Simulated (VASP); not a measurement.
# CaMoO4 (powellite): structure and properties in VASP, part 2 of 2

What structure and properties does optB86b-vdW give CaMoO4 (powellite), and how near are they to the measured ones? The start is a cell from a database of measured crystal structures.

VASP 6.6.1, plane waves and PAW; the level of theory is named at each step.

So far, least gap on mesh and path (eV): step 4 (band structure (optB86b-vdW)) 3.32. The relaxed cell has a = 5.230, c = 11.378 Å (conventional setting).

## (7) Independent-particle dielectric function (optB86b-vdW)

LOPTICS sums transitions from filled to empty bands. The mesh is finer than in the run before. NBANDS is raised for it.

Input file INCAR:

```
SYSTEM = CaMoO4
PREC = Accurate
ENCUT = 520
EDIFF = 1E-06
NELM = 100
ISMEAR = 0
SIGMA = 0.05
LREAL = .FALSE.
ALGO = Normal
GGA = MK
AGGAC = 0
LUSE_VDW = .TRUE.
PARAM1 = 0.1234
PARAM2 = 1
LASPH = .TRUE.
NBANDS = 144
LORBIT = 11
LWAVE = .FALSE.
LCHARG = .FALSE.
KPAR = 8
LOPTICS = .TRUE.
NEDOS = 1500
CSHIFT = 0.1
```

Input file POSCAR:

```
CaMoO4
1.0
   -5.2301468654      0.0000000086      0.0000000000
    0.0000000086      5.2301468654      0.0000000000
    2.6150734284     -2.6150734370     -5.6891404778
Ca Mo O
2 2 8
Direct
    0.7500000000      0.2500000000      0.5000000000
    0.0000000000      0.0000000000      0.0000000000
    0.2500000000      0.7500000000      0.5000000000
    0.5000000000      0.5000000000      0.0000000000
    0.0128795633      0.9081508655      0.3292193516
    0.6581508655      0.5663397883      0.8292193516
    0.3163397883      0.4210684861      0.3292193516
    0.1710684861      0.2628795633      0.8292193516
    0.7371204367      0.3418491345      0.1707806484
    0.0918491345      0.6836602117      0.6707806484
    0.4336602117      0.8289315139      0.1707806484
    0.5789315139      0.9871204367      0.6707806484
```

Input file KPOINTS:

```
Automatic mesh
0
Gamma
8 8 8
0 0 0
```

PAW data sets: Ca_sv, Mo_sv and O (PBE family, release 64).

Started as:

```console
> mpirun -np 8 vasp_std
```

Run time: 10 min. Hardware: 8 MPI ranks of AMD EPYC 7R43, shared host; peak memory 19 GiB; 83 min of CPU time.

These are independent-particle spectra without excitons or local fields, and fine structure depends on the mesh and on CSHIFT.

Numbers from this step:

```yaml
bands: 144
irreducible_k_points: 78
fermi_energy: 2.582 eV
pressure: 0.04451 GPa
```

The imaginary dielectric function has structure finer than the step of the table below, so its rows give means over 1 eV, whole bins alone (the curve runs from 0 to 24.9 eV). Peaks (eV: height): xx 4.5: 6.95, 7.3: 8.05; zz 4.2: 6.58, 8.5: 5.83, 19.5: 1.83.

The imaginary dielectric function by photon energy; means over each step:

| photon energy (eV) | xx | zz |
| --- | --- | --- |
| 1 | 0.0240 | 0.0213 |
| 2 | 0.0649 | 0.0575 |
| 3 | 0.235 | 0.200 |
| 4 | 4.16 | 3.90 |
| 5 | 5.16 | 4.21 |
| 6 | 3.80 | 3.43 |
| 7 | 6.36 | 4.68 |
| 8 | 6.50 | 5.30 |
| 9 | 3.77 | 5.17 |
| 10 | 3.21 | 3.05 |
| 11 | 1.69 | 1.93 |
| 12 | 1.26 | 1.50 |
| 13 | 1.10 | 1.30 |
| 14 | 0.963 | 1.01 |
| 15 | 1.02 | 1.05 |
| 16 | 1.10 | 1.09 |
| 17 | 1.15 | 1.07 |
| 18 | 1.07 | 1.24 |
| 19 | 1.33 | 1.47 |
| 20 | 1.49 | 1.37 |
| 21 | 1.11 | 1.19 |
| 22 | 1.10 | 0.948 |
| 23 | 0.900 | 0.817 |
| 24 | 0.890 | 0.868 |

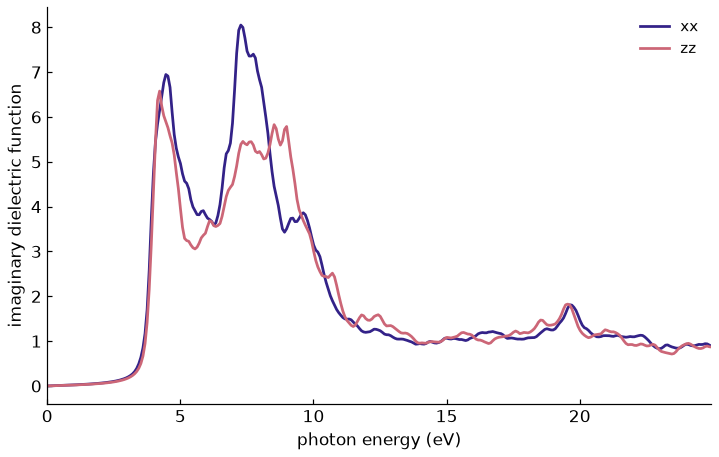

Imaginary dielectric function against photon energy.

Table of real dielectric function by photon energy:

| photon energy (eV) | xx | zz |
| --- | --- | --- |
| 0 | 5.25 | 4.92 |
| 2 | 5.76 | 5.38 |
| 4 | 9.79 | 9.59 |
| 6 | 4.07 | 4.30 |
| 8 | -7.9e-4 | 2.18 |
| 10 | -0.928 | -0.872 |
| 12 | 0.126 | 0.255 |
| 14 | 0.689 | 0.608 |
| 16 | 1.05 | 0.832 |
| 18 | 1.07 | 1.13 |
| 20 | 0.463 | 0.401 |
| 22 | 0.691 | 0.595 |
| 24 | 0.832 | 0.875 |

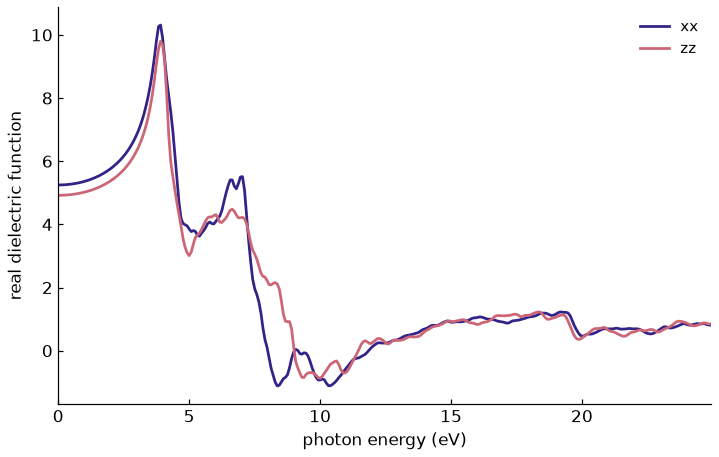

Real dielectric function against photon energy.

The mean of ε2 over directions passes 5 % of its top at 3.36 eV, against a least direct gap of 3.32 eV on this mesh, so absorption sets in close to the direct gap.

## (8) Bands along the symmetry lines (optB86b-vdW + SOC)

This step: optB86b-vdW, spin-orbit coupling; plane waves and PAW (Ca_sv, Mo_sv, O) (VASP 6.6.1).

The mesh alone shows little of the dispersion and can miss band extrema, so KPOINTS_OPT adds a path through the symmetry points after the self-consistent cycle. Spin-orbit coupling needs spinors and the noncollinear program, where each band holds one electron.

INCAR, as its differences from that of step 7:

```diff
@@ -15,3 +15,8 @@
 LASPH = .TRUE.
-NBANDS = 144
+LNONCOLLINEAR = .TRUE.
+MAGMOM = 0 0 0 0 0 0 0 0 0 0 0 0 0 0 0 0 0 0 0 0 0 0 0 0 0 0 0 0 0 0 0 0 0 0 0 0
+NBANDS = 120
+GGA_COMPAT = .FALSE.
+LSORBIT = .TRUE.
+LMAXMIX = 4
 LORBIT = 11
@@ -20,4 +25 @@
 KPAR = 8
-LOPTICS = .TRUE.
-NEDOS = 1500
-CSHIFT = 0.1
```

POSCAR is that of step 7.

Input file KPOINTS:

```
Automatic mesh
0
Gamma
5 5 5
0 0 0
```

Input file KPOINTS_OPT:

```
Line mode
12
Line-mode
Reciprocal
  0.00000000   0.00000000   0.00000000 GAMMA
 -0.50000000   0.50000000   0.00000000 X

 -0.50000000   0.50000000   0.00000000 X
 -0.39435609   0.60564391  -0.10564391 Y

 -0.39435609   0.60564391  -0.10564391 Y
  0.00000000   0.60564391  -0.30282195 S

  0.00000000   0.60564391  -0.30282195 S
  0.00000000   0.00000000   0.00000000 GAMMA

  0.00000000   0.00000000   0.00000000 GAMMA
  0.00000000   0.00000000   0.50000000 Z

  0.00000000   0.00000000   0.50000000 Z
  0.00000000   0.39435609   0.30282195 S1

  0.00000000   0.39435609   0.30282195 S1
  0.00000000   0.50000000   0.00000000 N

  0.00000000   0.50000000   0.00000000 N
 -0.50000000   0.50000000   0.25000000 P

 -0.50000000   0.50000000   0.25000000 P
 -0.39435609   0.39435609   0.50000000 Y1

 -0.39435609   0.39435609   0.50000000 Y1
  0.00000000   0.00000000   0.50000000 Z

 -0.50000000   0.50000000   0.00000000 X
 -0.50000000   0.50000000   0.25000000 P
```

Started as:

```console
> mpirun -np 8 vasp_ncl
```

Run time: 27 min. Hardware: 8 MPI ranks; peak memory 12 GiB; 3.6 h of CPU time.

This step gave:

```yaml
electronic_cycles: 16
bands: 120
irreducible_k_points: 21
free_energy_toten: -74.0090 eV
fermi_energy: 2.744 eV
pressure: 0.04112 GPa
least_gap_on_mesh_and_path: 3.307 eV
least_direct_gap_on_mesh_and_path: 3.307 eV
```

On-site spin-orbit energy by atom:

| atom | on-site spin-orbit energy (eV) |
| --- | --- |
| Ca1 | -0.006 |
| Ca2 | -0.006 |
| Mo3 | -0.186 |
| Mo4 | -0.186 |
| O5 | 0.000 |
| O6 | 0.000 |
| O7 | 0.000 |
| O8 | 0.000 |
| O9 | 0.000 |
| O10 | 0.000 |
| O11 | 0.000 |
| O12 | 0.000 |

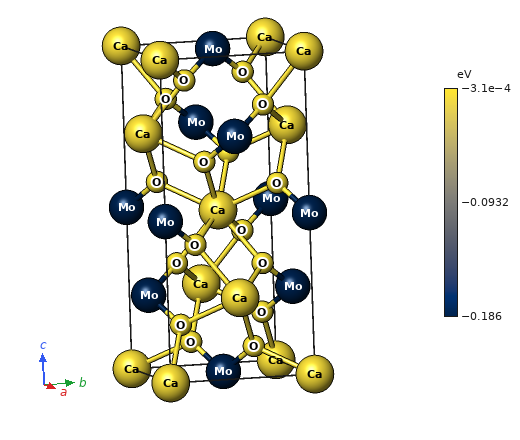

Atoms coloured by on-site spin-orbit energy. Some periodic images of atoms are drawn too.

The electronic bands at the labelled points (eV, zero at the valence-band top; v1 is the highest filled band, c1 the lowest empty one):

| point | v4 | v3 | v2 | v1 | c1 | c2 | c3 | c4 |
| --- | --- | --- | --- | --- | --- | --- | --- | --- |
| Γ | -0.01 | -0.01 | 0.00 | 0.00 | 3.31 | 3.31 | 3.73 | 3.73 |
| X | -0.45 | -0.45 | -0.45 | -0.45 | 3.59 | 3.59 | 3.59 | 3.59 |
| Y | -0.41 | -0.41 | -0.34 | -0.34 | 3.56 | 3.56 | 3.69 | 3.69 |
| S | -0.32 | -0.32 | -0.14 | -0.14 | 3.69 | 3.69 | 3.73 | 3.73 |
| Γ | -0.01 | -0.01 | 0.00 | 0.00 | 3.31 | 3.31 | 3.73 | 3.73 |
| Z | -0.06 | -0.06 | -0.06 | -0.06 | 3.52 | 3.52 | 3.52 | 3.52 |
| S1 | -0.32 | -0.32 | -0.14 | -0.14 | 3.69 | 3.69 | 3.73 | 3.73 |
| N | -0.33 | -0.33 | -0.27 | -0.27 | 3.66 | 3.66 | 3.81 | 3.81 |
| P | -0.49 | -0.49 | -0.48 | -0.48 | 3.59 | 3.59 | 3.59 | 3.59 |
| Y1 | -0.41 | -0.41 | -0.34 | -0.34 | 3.56 | 3.56 | 3.69 | 3.69 |
| Z | -0.06 | -0.06 | -0.06 | -0.06 | 3.52 | 3.52 | 3.52 | 3.52 |
| jump to X | -0.45 | -0.45 | -0.45 | -0.45 | 3.59 | 3.59 | 3.59 | 3.59 |
| P | -0.49 | -0.49 | -0.48 | -0.48 | 3.59 | 3.59 | 3.59 | 3.59 |

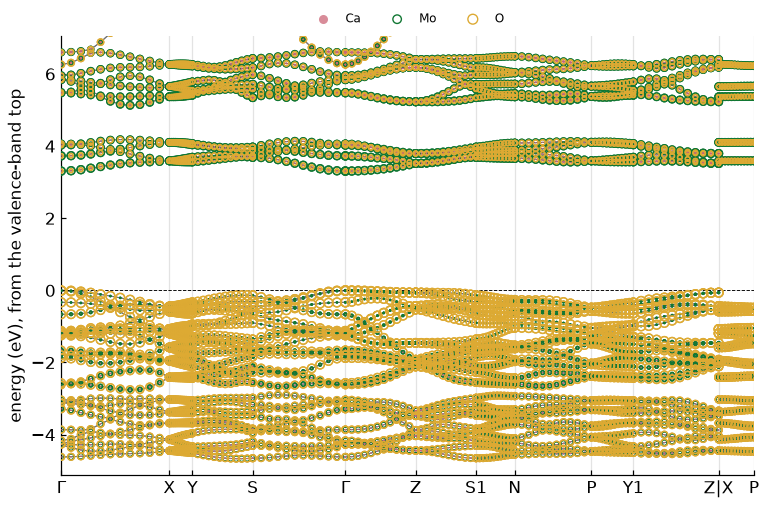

Electronic bands along the path; dots are coloured as in the legend, and their area grows with the weight.

The gap moves by -0.01 eV against optB86b-vdW, which ran on another mesh.

## (9) What came out

```json
{"relaxed volume": "12.97 Å³/atom", "relaxed conventional cell a, b, c": "5.230, 5.230, 11.378 Å", "space group after relaxing, within 0.02 Å": "I4_1/a (No. 88)", "band gap": "3.32 eV, direct", "gap among the points of the DOS mesh alone, an upper bound": "3.32 eV", "highest zone-centre mode": "863 cm⁻¹", "strongest peak of ε2, mean over directions": "7.27 eV", "ε1 at zero frequency, no local fields, mean": "5.14", "band gap (optB86b-vdW + SOC)": "3.31 eV, direct"}
```

**Reading.** With optB86b-vdW, CaMoO4 (powellite) relaxes to 12.97 Å³/atom in space group I4_1/a (held by the symmetry of the run) and has a direct gap of 3.32 eV. Against the listed cell the volume lies -0.2 % (a +0.1 %, c -0.4 %). Band structure (optB86b-vdW): The path shows a direct gap of 3.32 eV (valence top at Γ, conduction bottom at Γ). Vibrations at Γ (optB86b-vdW): The highest mode saved in this list at Γ, 863.4 cm⁻¹, is mostly motion of O (100 % of the kinetic energy). Bands along the symmetry lines (optB86b-vdW + SOC): The path shows a direct gap of 3.31 eV (valence top at Γ, conduction bottom at Γ). Semilocal functionals usually underestimate gaps. Modes at Γ alone can't show that the crystal is stable at other wave vectors, and the LO-TO splitting is not included. No search among competing phases was made, and a listed structure need not be the one stable at ambient conditions. All values are for a static lattice at zero temperature.

Comparison with the measured values:

| quantity | measured | optB86b-vdW | optB86b-vdW, spin-orbit coupling |
| --- | --- | --- | --- |
| lattice constant a (Å) | 5.224 | 5.230 (+0.1 %) | - |
| lattice constant c (Å) | 11.427 | 11.378 (-0.4 %) | - |
| band gap (direct gap) (eV) | 4.5 | 3.32 (-1.18 eV) | 3.31 (-1.19 eV) |

Measured values from arxiv:1709.09825 (2017).

**Verdict.** The lattice constant a is off by +0.1 %: good agreement. The lattice constant c is off by -0.4 %: good agreement. For the band gap, of the levels listed nearest comes optB86b-vdW (-1.18 eV, a clear miss) and farthest optB86b-vdW, spin-orbit coupling (-1.19 eV, a clear miss). Local and semilocal functionals usually give gaps below the measured ones. An optical gap can lie under the band gap by the exciton's binding. Zero-point and thermal motion shift the measured gap. The grades are ours: good and fair within 0.7 and 1.5 % for the lattice constant a and 0.8 and 2 % for the lattice constant c. Zero-point motion and thermal expansion are not in the computed lattice constants.

[Lines on the potential files, build, host, timing and source positions are cut from VASP's logs without a mark.]

[Logs are printed without paths, hosts, clocks, repeated set-up lines and the standing remarks that a program may print on its own settings, such as how far it seeks lower states.]

[Hosts, paths, dates, database ids (printed as entryN), source tags and the programs' standing remarks are cut or masked in the printed files.]

[A measured line is paired with the nearest computed mode of its activity, which favours agreement.]

[In band tables of VASP the shares of atoms and orbitals are scaled to a sum of 1 inside the atoms' spheres.]
